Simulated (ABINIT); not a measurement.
# TlBr (Pm-3m): one start, several treatments of the self-energy, part 3 of 3

How much does the gap of TlBr (Pm-3m) depend on the approximation to the self-energy?

ABINIT 10.8.3.22 (patched build); PBE and many-body steps on it, plane waves. Known limits of the many-body steps: not at the basis limit; exchange with frozen shells missing; no spin-orbit coupling; coarse k mesh.

So far. Step 10 (One-shot Hartree-Fock): Against G0W0 in ABINIT (2×2×2 mesh, 57 bands, screening to 122.5 eV, Godby-Needs plasmon pole), the gap moves by +5.325 eV. Step 12 (G0W0, contour deformation): Against G0W0 in ABINIT (2×2×2 mesh, 57 bands, screening to 122.5 eV, Godby-Needs plasmon pole), the gap moves by +0.021 eV.

**14. G0W0, analytic continuation**

This step: G0W0 on PBE, plane waves, norm-conserving pseudopotentials.

Input file run.abi:

```
acell 3*1.0 Angstrom
rprim 
  3.980000000000 0.000000000000 0.000000000000
  0.000000000000 3.980000000000 0.000000000000
  0.000000000000 0.000000000000 3.980000000000
ntypat 2
znucl 81 35
natom 2
typat 1 2
xred 
  0.000000000000 0.000000000000 0.000000000000
  0.500000000000 0.500000000000 0.500000000000
pp_dirpath "pseudos"
pseudos "Tl.upf, Br.upf"
ecut 27
ngkpt 2 2 2
nshiftk 1
shiftk 0 0 0
kptopt 1
chksymbreak 0
istwfk *1
occopt 1
irdwfk 1
optdriver 4
nband 57
gwcalctyp 1
ecutsigx 27
symsigma 1
nkptgw 2
kptgw 
  0.5000000000 0.0000000000 0.0000000000
  0.0000000000 0.0000000000 0.0000000000
bdgw 
  8 13
  8 12
ecuteps 4.5
irdscr 1
nomegasi 12
omegasimax 25 eV
indata_prefix "in"
outdata_prefix "out"
tmpdata_prefix "tmp"
```

On the command line:

```sh
$ abinit run.abi > log
```

Numbers of over 12 decimals in the logs are rounded to 6 here.

What it wrote:

```text
.Version 10.8.3.22 of ABINIT. v10.8.2 released Aug 2026.

 Symmetries : space group Pm -3 m (#221); Bravais cP (primitive cubic)
[... echo of the input left out ...]
== DATASET  1 ==================================================================
-   mpi_nproc: 1, omp_nthreads: -1 (-1 if OMP is not activated)

--- !DatasetInfo
iteration_state: {dtset: 1, }
dimensions: {natom: 2, nkpt: 4, mband: 57, nsppol: 1, nspinor: 1, nspden: 1, mpw: 2897, }
cutoff_energies: {ecut:  27.0, pawecutdg:  -1.0, }
[...]
Band     E0 <VxcDFT>   SigX SigC(E0)      Z dSigC/dE  Sig(E)    E-E0       E
[...]
12   6.089  -7.982  -3.334  -4.078   0.783  -0.276  -7.541   0.441   6.530
       12   0.000   0.000   0.000  -0.074  -0.027  -0.043  -0.073  -0.073  -0.073

== END DATASET(S) ==============================================================
================================================================================

 -outvars: echo values of variables after computation  --------
           etotal      0.0000000000E+00
            nband          57
             nkpt           4
          spgroup         221
 [... the other variables as echoed above ...]

 Calculation completed.
```

It took 5.9 s on 1 MPI rank of Arm Neoverse V2, shared host; peak memory 0.18 GiB.

Numbers from this step:

```
G0W0 gap on the points computed              : 2.313 eV
starting gap on the mesh                     : 1.863 eV
k of the valence top                         : 0.5, 0, 0
k of the conduction bottom                   : 0.5, 0, 0
least direct G0W0 gap on the computed points : 2.313 eV
```

Against G0W0 in ABINIT (2×2×2 mesh, 57 bands, screening to 122.5 eV, Godby-Needs plasmon pole), the gap moves by −0.049 eV.

**15. Side by side**

Times are wall times on 1 MPI rank of Arm Neoverse V2, shared host, good to a factor of about two. A run's time includes the screening step that it read.

```csv
run,mesh,bands,screening cutoff (eV),DFT gap (eV),gap on the mesh (eV),direct (eV),ε∞ used,time
"G0W0, Godby-Needs plasmon pole",2×2×2,57,122.5,1.863,2.362,2.362,15.98,11 s
"G0W0, Hybertsen-Louie plasmon pole",2×2×2,57,122.5,1.863,2.361,2.361,15.98,11 s
"G0W0, von der Linden-Horsch plasmon pole",2×2×2,57,122.5,1.863,2.363,2.363,15.98,8.2 s
"G0W0, Engel-Farid plasmon pole",2×2×2,57,122.5,1.863,2.389,2.389,15.98,8.1 s
one-shot SEX,2×2×2,57,122.5,1.863,1.327,1.327,15.98,6.9 s
one-shot COHSEX,2×2×2,57,122.5,1.863,3.408,3.408,15.98,6.9 s
one-shot Hartree-Fock,2×2×2,-,-,1.863,7.687,7.687,-,1.9 s
"G0W0, contour deformation",2×2×2,57,122.5,1.863,2.383,2.383,16.12,10 s
"G0W0, analytic continuation",2×2×2,57,122.5,1.863,2.313,2.313,15.98,14 s
```

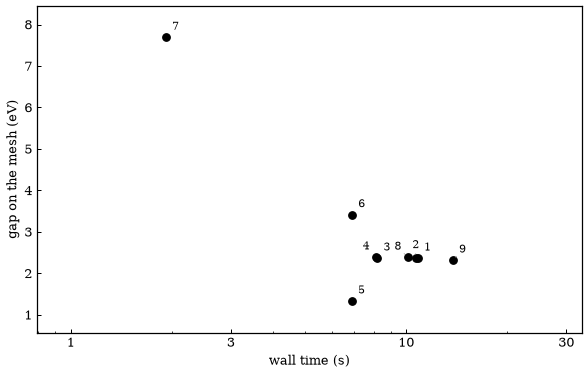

Result against wall time. Points are numbered: 1 G0W0, Godby-Needs plasmon ; 2 G0W0, Hybertsen-Louie plas; 3 G0W0, von der Linden-Horsc; 4 G0W0, Engel-Farid plasmon ; 5 one-shot SEX; 6 one-shot COHSEX; 7 one-shot Hartree-Fock; 8 G0W0, contour deformation; 9 G0W0, analytic continuatio.

**16. Outcome**

| Property | Result |
| --- | --- |
| G0W0, Godby-Needs plasmon pole | 2.362 eV |
| G0W0, Hybertsen-Louie plasmon pole | 2.361 eV |
| G0W0, von der Linden-Horsch plasmon pole | 2.363 eV |
| G0W0, Engel-Farid plasmon pole | 2.389 eV |
| one-shot SEX | 1.327 eV |
| one-shot COHSEX | 3.408 eV |
| one-shot Hartree-Fock | 7.687 eV |
| G0W0, contour deformation | 2.383 eV |
| G0W0, analytic continuation | 2.313 eV |
| known limits | not at the basis limit; exchange with frozen shells missing; no spin-orbit coupling; coarse k mesh |

What this shows: G0W0, Hybertsen-Louie plasmon pole: no change against G0W0, Godby-Needs plasmon pole. G0W0, von der Linden-Horsch plasmon pole: no change against G0W0, Godby-Needs plasmon pole. G0W0, Engel-Farid plasmon pole: +0.027 eV against G0W0, Godby-Needs plasmon pole. One-shot SEX: −1.035 eV against G0W0, Godby-Needs plasmon pole. One-shot COHSEX: +1.046 eV against G0W0, Godby-Needs plasmon pole. One-shot Hartree-Fock: +5.325 eV against G0W0, Godby-Needs plasmon pole. G0W0, contour deformation: +0.021 eV against G0W0, Godby-Needs plasmon pole. G0W0, analytic continuation: −0.049 eV against G0W0, Godby-Needs plasmon pole. Bare exchange alone opens the gap to 7.69 eV; against G0W0, correlation takes back 5.33 eV. Static COHSEX lies above G0W0: it lacks the factor Z and overstates the Coulomb hole of the filled states. Bands and cutoff are finite, so the gap is not at the basis limit. The miss can reach some tenths of an eV and take either sign; the mesh is an error of its own. In the G0W0 runs levels were corrected at 2 k points alone, so a gap called «on the mesh» is the least over those, and an edge elsewhere would be missed. The 2×2×2 mesh is coarse for this cell, which bears on the long-range parts of exchange and screening. Where an edge is built on 6p states of lead, bismuth or thallium, scalar-relativistic gaps usually stand too wide, by a few tenths to over one eV. The norm-conserving file of at least one element keeps a d shell over frozen s and p shells of the same row. Exchange with those shells is missing from the self-energy, an error of 0.3 to 0.9 eV in cases checked, whose sign depends on which edge lies on those atoms. The many-body steps are scalar-relativistic: spin-orbit coupling is not in them.

[Paths, hosts, dates, memory and timing lines, banners, echoed tables and standing remarks are left out of the program output.]

[Logs are printed without paths, hosts, clocks, repeated set-up lines and the standing remarks that a program may print on its own settings, such as how far it seeks lower states.]

[Runs of the session that timed out or met a known fault of the program may be left out.]

[Hosts, paths, dates, database ids (printed as entryN), source tags and the programs' standing remarks are cut or masked in the printed files.]

[G0W0 gaps are taken among the corrected bands and points alone; a level outside them can change the order at an edge.]

[Where the unnamed code stands beside ABINIT at settings called matched, ABINIT's density can come from a denser mesh and the files from another edition; pairs whose starting gaps differed by over 0.03 eV were left out, so agreement reads better than it is.]
